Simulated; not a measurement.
# Sr₂CaTeO₆: crystal structure

Sr₂CaTeO₆ (space group P2₁/c, No. 14); a = 5.703 Å, b = 5.789 Å, c = 9.888 Å and β = 125.0°. The picture shows the structure after relaxing cell and atoms with LDA.

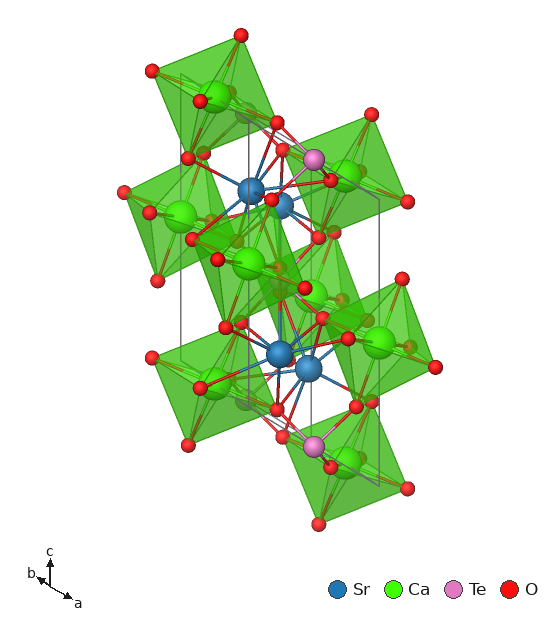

The Ca atoms sit inside the shaded polyhedra. The frame is the conventional cell. Atoms beyond the cell are drawn where they complete the neighbours of those inside.

Around each Sr lie eight O, 2.48–2.87 Å away. Around each Ca lie six O, at the corners of an octahedron, 2.24–2.26 Å away. Each Te has six O neighbours, 1.92–1.93 Å away, at the corners of a regular octahedron. No two CaO₆ octahedra have an atom in common. No two TeO₆ octahedra have an atom in common. The bonds link all atoms into one three-dimensional net.

With 2 formula units in a cell of 267.3 Å³ the density is 5.45 g/cm³.

Measured cost: 6.1 min on 2 threads of Arm Neoverse V1, shared host (cell relaxation, LDA, Sr2CaTeO6, 20 atoms, k-mesh 6×5×4, cutoff 420 eV).
